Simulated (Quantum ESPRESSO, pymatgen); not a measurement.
# Lattice constants of Mo: measured and computed

Mo, cubic, space group Im3̄m (No. 229); a = 3.147 Å, as measured (doi:10.1021/cm0624116). The cell and the atoms were relaxed at zero pressure with three functionals in Quantum ESPRESSO.

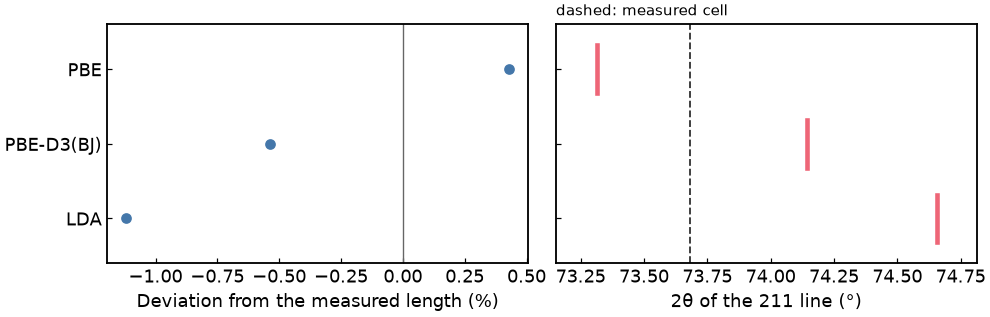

The volume deviates by −3.3 % with LDA, the smallest cell, to +1.3 % with PBE, the largest. The dispersion correction in PBE-D3(BJ) makes the cell's volume 2.9 % smaller than with PBE alone. In a powder pattern that matters: with Cu Kα₁ radiation (1.5406 Å) the (211) line stands at 73.68° for the measured cell and between 73.31° and 74.65° for the computed ones, a smaller cell giving the larger angle. The computed cells leave out thermal expansion and zero-point motion, which usually make a real cell slightly larger; the temperature of the measurement isn't recorded.

| functional | a (Å) | volume (%) |
| --- | --- | --- |
| measured | 3.147 |  |
| LDA | 3.112 | −3.3 |
| PBE-D3(BJ) | 3.130 | −1.6 |
| PBE | 3.160 | +1.3 |

Measured cost of the runs behind these results (Mo), on shared hosts:

| program | run | level | atoms | k-mesh | cutoff | hardware | wall time |
| --- | --- | --- | --- | --- | --- | --- | --- |
| pymatgen | X-ray powder pattern | – | – | – | – | 4 threads of Intel Xeon 6975P-C (Granite Rapids) | 1.7 s |
| Quantum ESPRESSO's pw.x | cell relaxation | PBE | 1 | 15×15×15 | 544.2 eV | 4 MPI ranks of Intel Xeon 6975P-C (Granite Rapids) | 6.9 s |
| Quantum ESPRESSO's pw.x | cell relaxation | PBE-D3(BJ) | 1 | 15×15×15 | 544.2 eV | 4 MPI ranks of Intel Xeon 6975P-C (Granite Rapids) | 6.9 s |
| Quantum ESPRESSO's pw.x | cell relaxation | LDA | 1 | 15×15×15 | 544.2 eV | 4 MPI ranks of Intel Xeon 6975P-C (Granite Rapids) | 6.8 s |

[This study's Quantum ESPRESSO runs used version 7.5.]
